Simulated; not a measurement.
Start from this file.

```
Ti
1.0
     2.86394    0.00000    0.00000
    -1.43197    2.48024    0.00000
     0.00000    0.00000   26.33732
Ti
6
Direct
  0.66667 0.33333 0.28477
  0.33333 0.66667 0.37086
  0.66667 0.33333 0.45695
  0.33333 0.66667 0.54305
  0.66667 0.33333 0.62914
  0.33333 0.66667 0.71523
```

What does this file describe?

The element is titanium. The cell holds six atoms. Ti takes three kinds of site: 2d with nine Ti at 2.81 to 2.86 Å; 2d with twelve Ti in an anticuboctahedral arrangement at 2.81 to 2.86 Å; 2d with twelve Ti in an anticuboctahedral arrangement at 2.81 to 2.86 Å. The contacts within bonding distance build Ti layers parallel to (001).

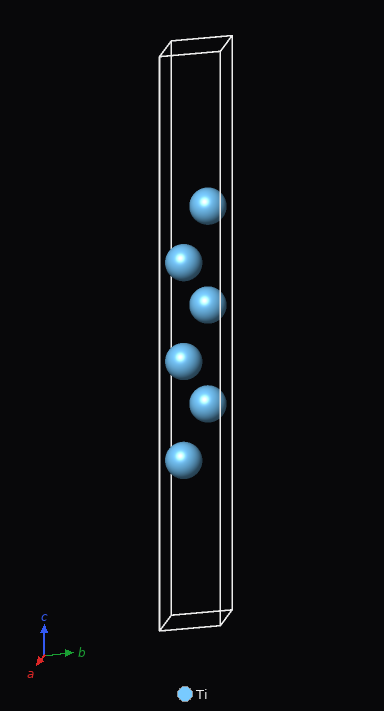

Spheres-only representation of a periodic structure, projected slightly off an axis. The lines enclose the simulation cell; boundary atoms appear with their images. Colours: titanium blue.

Starting structure: a structure based on an entry of the Materials Project, from which, or from its relaxed cell, a slab was cut. Earlier steps of the study may have refined or changed the cell and positions. It was run through an electronic-structure code as a DFT input.

At this level of theory the cell isn't at rest (forces up to 0.6 eV/Å), so its distances can differ from those at equilibrium, the more so the softer the solid.

Cost: the LDA single point behind this (6 atoms in its input) took 4.8 s of wall time on 4 threads of Arm Neoverse V2, with a peak memory of 0.51 GiB. The command was `dft run input.yaml --threads 4 --pin off --max-ram 8192MiB --backend cpu --events-out ev --progress --plain --runs-dir out`. The host was shared, and the program was a development build.
